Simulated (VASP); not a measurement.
# Where the states of ZnS lie

Wurtzite-2H (ZnS), hexagonal, space group P6₃mc (No. 186), with a = 3.738 Å and c = 6.141 Å. An LDA calculation by VASP (10 × 10 × 6 k-points). The cell was relaxed with LDA. Zero is the top of the valence band.

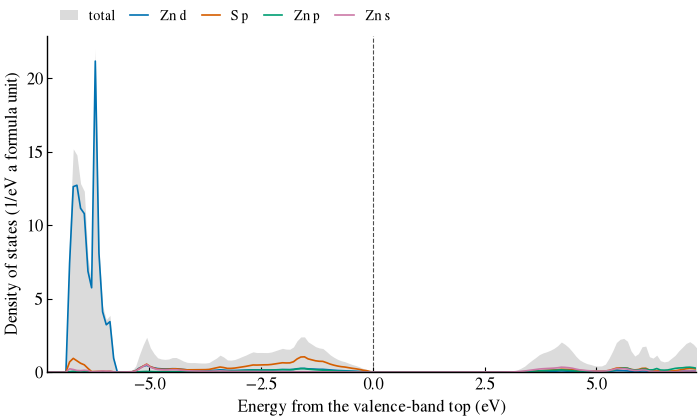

Between 0 and 2.23 eV the mesh has no states: that is the gap. The filled states reach without a break from zero down to about −5.5 eV and hold 6 electrons a formula unit; taken together they are mainly S p (about 35 %). Below them, between −6.8 and −5.8 eV, lie states for 10 electrons: mostly Zn d (about 90 %). LDA puts such filled d levels too high, by one to three eV. The run's other 2 electrons a formula unit lie deeper. Gaps from LDA tend to fall short of measured ones. Just above the gap the states are so sparse that the curve seems empty up to about 3.2 eV. Shares are parts of the total, and like the curves by orbital they count only what lies inside spheres round the atoms. ZnS usually takes another structure.

Run time: 8.4 s on 4 MPI ranks of Intel Xeon 6975P-C (Granite Rapids), shared host (VASP, SCF and DOS, LDA, ZnS, 4 atoms, k-mesh 10×10×6, cutoff 400 eV).
